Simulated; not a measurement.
**Single-point calculation of TiN₂H₄Cl₂**

System: TiN₂H₄Cl₂ (Ti(NH2)2Cl2).
Method: RKS PBE-D4/def2-TZVP.

The geometry comes from this level: r2SCAN-D4/def2-SVP.

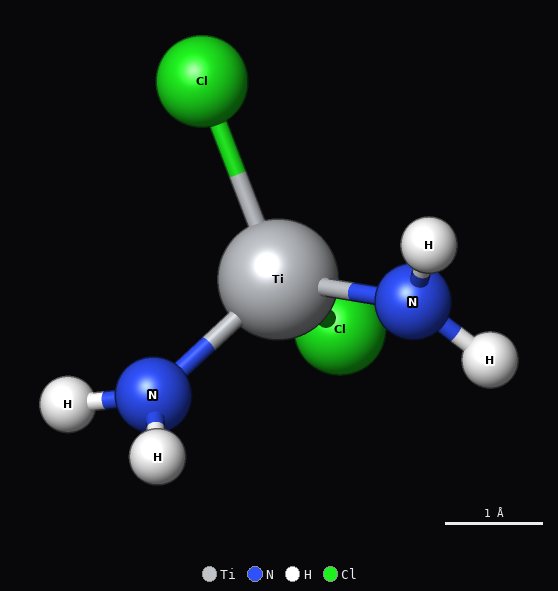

The input geometry (ball-and-stick view, seen at a tilt). Sticks mark near contacts. Bond lengths as drawn: Cl–Ti 2.22 Å, H–N 1.02 Å and N–Ti 1.85 Å.

**Summary**

```tsv
quantity	value
outcome	converged
total energy	−51194.5135 eV
mean-field energy	−51194.2529 eV
dispersion energy	−0.2605 eV
SCF solution under orbital rotations	stable
HOMO	−6.53 eV
LUMO	−3.27 eV
hardware	4 threads of Arm Neoverse V1, 23 GiB of memory available, shared host
wall time	2.5 s (CPU time 9.2 s)
peak memory	0.3 GiB
```

**Input file**
```yaml
crystal:
  periodic: [false, false, false]
  atoms:
    - {symbol: Ti, position_ang: [-0.495402, -0.051572, -0.357782]}
    - {symbol: N, position_ang: [-0.451465, 0.009073, 1.495454]}
    - {symbol: H, position_ang: [0.365975, 0.109228, 2.092932]}
    - {symbol: H, position_ang: [-1.300679, -0.057466, 2.058246]}
    - {symbol: N, position_ang: [1.268522, 0.076985, -0.891125]}
    - {symbol: H, position_ang: [1.866179, -0.724167, -1.095171]}
    - {symbol: H, position_ang: [1.715167, 0.945083, -1.186996]}
    - {symbol: Cl, position_ang: [-1.630390, 1.692255, -1.120075]}
    - {symbol: Cl, position_ang: [-1.337907, -1.999419, -0.995473]}
basis:
  gaussian: {orbitals: def2-TZVP, initial_orbitals: start.molden}
hamiltonian: {xc: pbe, dispersion: d4}
scf: {omitted_lower_state_checks: [starts]}
output: {orbitals: {seedname: orbitals}}
```

Run as:
```bash
dft run in.yaml --threads 4 --pin off --events-out ev --progress --plain --max-ram 4787MiB
```

**Output**
```
Functional definition: PBE
  name "PBE"
  cite "Perdew, Burke & Ernzerhof, Phys. Rev. Lett. 77, 3865 (1996) doi:10.1103/PhysRevLett.77.3865"
  parent pbe
  parameter kappa = 0.804
  parameter beta = 0.06672455060314922
  exchange = pbe_x(kappa = kappa, mu = beta*pi^2/3)
  correlation = pbe_c(beta = beta)
these checks for a lower state are left out or cut short: starts
1411 factors; their error is unknown
mean field evaluation 1: about -51194.0626 eV, gradient 1.5e1 eV
mean field evaluation 2: about -51194.2673 eV, gradient 3.1e-1 eV
mean field evaluation 4: about -51194.2528 eV, gradient 2.7e-1 eV
mean field -51194.25287411 eV, -1881.3540924125 hartree, gradient 8.3e-5 eV, S^2 0.000000; 0 other end points of the search recorded, 0 dependent functions left out
reference -51194.25292305 eV, -1881.3540942110 hartree; 37, 37 occupied and 168, 168 virtual orbitals, 1411 factors
Total energy: -51194.51346684 eV, -1881.3636690188 hartree
Checks for a lower state left out: starts
```

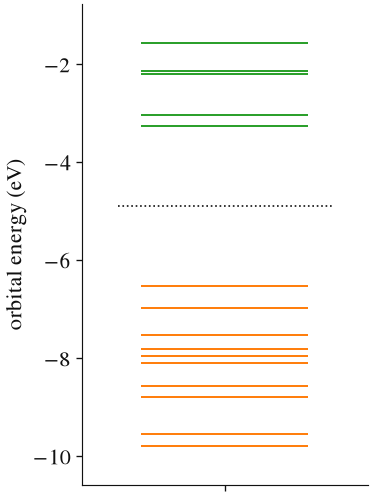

Orbital energies near the frontier; the dotted line parts filled from empty levels, and levels within 0.02 eV of each other stand side by side. Highest filled −6.53 eV, lowest empty −3.27 eV, 3.26 eV apart.
